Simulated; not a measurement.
# Spin waves in NaNiO₂

NaNiO₂ in the trigonal space group R3̄m, with a = 2.945 Å and c = 15.519 Å. Magnons computed with LDA with a Hubbard term (U − J = 3.6 eV on Ni, a chosen value on which the result depends), from exchange couplings between the atomic moments.

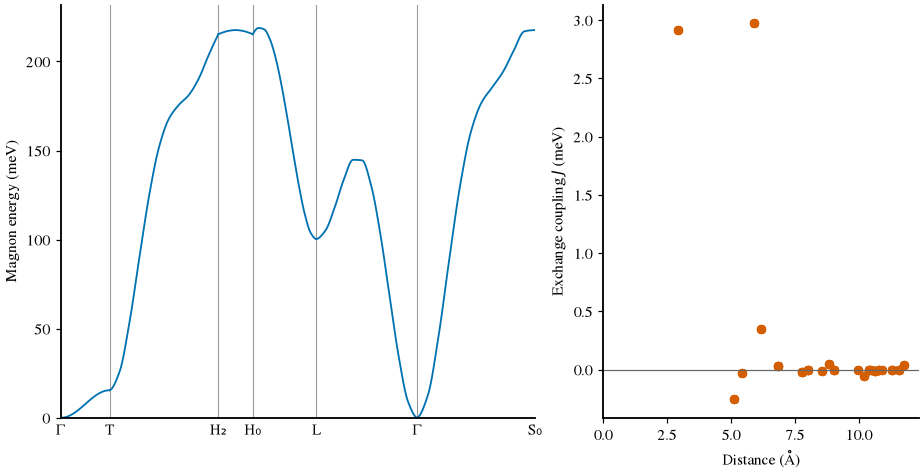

The order computed is ferromagnetic, with moments of 0.97 μB on Ni. It is the lowest of the few orders that were tried for this material, which needn't be the order found in nature. The one branch reaches up to 218.8 meV, between H₀ and L, about 9 % of the way from H₀. From Γ towards T the energy starts as the square of the wavevector, as it should in a ferromagnet. The right-hand panel shows the strongest couplings. The largest, 3.0 meV between Ni atoms 5.89 Å apart, favours parallel moments. Energies are minus the sum of J e·e′ over all pairs, each counted twice, with unit vectors e. Spin–orbit coupling, which would open a small gap at Γ, and the damping by electron–hole excitations are left out. In a metal that damping can wash out the upper part of the spectrum.

The structure is taken as given: this run doesn't tell whether it is the form that the compound takes at room conditions.

The run (SCF, exchange couplings and bands, from a saved state, LDA+U, spin-polarised, NaNiO2, 4 atoms, k-mesh 10×10×10, cutoff 420 eV) took 5.5 min on 2 threads of Arm Neoverse V2, shared host. The earlier runs whose files it reads are not counted.
